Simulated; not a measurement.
**BaTiO3: normal modes**

Aim: for BaTiO3, relax the cell and compute the harmonic modes.

Computed with an electronic-structure code (DFT r2SCAN+U, scalar-relativistic, plane waves, PAW, unless a step's input says otherwise).

**1. Starting point**

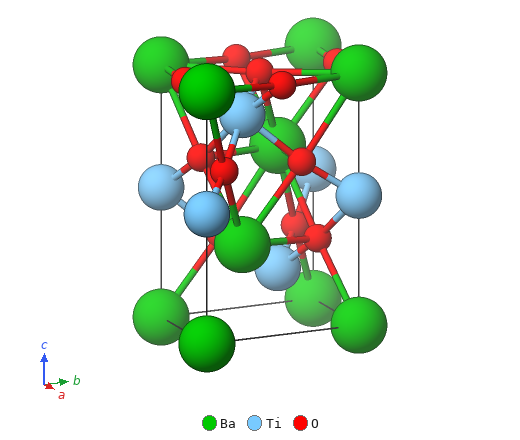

Start, viewed slightly off an axis; barium green, titanium blue, oxygen red. Atoms on the faces are drawn again on the opposite ones. The cell drawn here is the conventional one.

As a file:

```cif
data_structure
_symmetry_space_group_name_H-M 'P 1'
_symmetry_Int_Tables_number 1
_cell_length_a 4.0041
_cell_length_b 4.0041
_cell_length_c 4.0041
_cell_angle_alpha 89.852
_cell_angle_beta 89.852
_cell_angle_gamma 89.852
_cell_volume 64.20
loop_
_atom_site_label
_atom_site_type_symbol
_atom_site_fract_x
_atom_site_fract_y
_atom_site_fract_z
_atom_site_occupancy
Ba1 Ba 0.00000 0.00000 0.00000 1
Ti1 Ti 0.51400 0.51400 0.51400 1
O1 O 0.49160 0.49160 0.98150 1
O2 O 0.49160 0.98150 0.49160 1
O3 O 0.98150 0.49160 0.49160 1
```

Source of the structure: the Crystallography Open Database.

**2. Quick check of gap, pressure and forces**

Contents of input.yaml:

```yaml
crystal:
  lattice:
    - [2.8276681575, 1.6325549719, 2.317731608]
    - [-2.8276681575, 1.6325549719, 2.317731608]
    - [0.0, -3.2651099438, 2.317731608]
  atoms:
    - { symbol: Ba, position: [0.0, 0.0, 0.0] }
    - { symbol: Ti, position: [0.514, 0.514, 0.514], spin: 1.0 }
    - { symbol: O, position: [0.4916, 0.4916, 0.9815] }
    - { symbol: O, position: [0.4916, 0.9815, 0.4916] }
    - { symbol: O, position: [0.9815, 0.4916, 0.4916] }
basis:
  ecutwfc: 500
kpoints:
  mp_grid: { grid: [6, 6, 6] }
hamiltonian:
  xc: r2scan
  hubbard: { sites: [{ species: Ti, l: d, u_eff: 4.0 }] }
scf:
  occupations: { method: gaussian, width: 0.1 }
  lower_state_search: "off"
output:
  forces: true
  stress: true
  eigenvalues: true
  populations: true
magnetization:
  spin_polarized: true
```

The run is started by

```bash
> dft run input.yaml --threads 2 --pin off --max-ram 5120MiB --backend cpu --events-out ev --progress --plain --runs-dir out
```

Output, cut to the lines that bear on the results:

```text
[...]
this state was not tested for a lower state beside it, because the mixer in use, unlike msr1, does not test its closes by its own steps (another_mixer; see scf.mixing.algorithm and scf.lower_state_search)
SCF converged after 18 iterations
Magnetization: 0.0000 μB (20.0000 up, 20.0000 down)
Absolute magnetization: 0.0000 μB (∫|ρ↑−ρ↓|, with the PAW one-centre terms)
Spin contamination: 0.0000 ħ² per cell (⟨S²⟩ above its minimum at these occupations)
[...]
  atom   3  O      0.00000000    -0.27581902     0.12825941
  atom   4  O     -0.23886628     0.13790951     0.12825941
  atom   5  O      0.23886628     0.13790951     0.12825941
[...]
--- Stress (GPa, compression-positive) ---
        3.454611      -0.000000      -0.000000
       -0.000000       3.454611      -0.000000
       -0.000000      -0.000000       3.196328
  P = ⅓ Tr σ = 3.3685 GPa (33.685 kbar)
--- Band table (eV; the first three rows and the last of 64) ---
[... band rows left out ...]
[...]
Occupation matrices written to <dir>
--- Löwdin populations: 5 sites ---
  site symbol       q [e]    m [muB]
     0     Ba      8.2185     0.0000
     1     Ti     10.5532    -0.0000
     2      O      6.9564     0.0000
     3      O      6.9564     0.0000
     4      O      6.9564     0.0000
  spilling = 0.008974 (of n_electrons = 40.000000)
```

Run time: 35 s. Hardware: 2 threads of Intel Xeon Platinum 8488C (Sapphire Rapids), shared host; peak memory 0.6 GiB.

Site by site:

```csv
atom,Löwdin electrons
Ba1,8.22
Ti2,10.55
O3,6.96
O4,6.96
O5,6.96
```

The Löwdin counts miss 0.36 of the 40 electrons, which the atomic orbitals do not span, so they are no charges.

Read-out: pressure 3.4 GPa, largest force 0.50 eV/Å, gap on this mesh 3.22 eV.

[end of part 1 of 3]
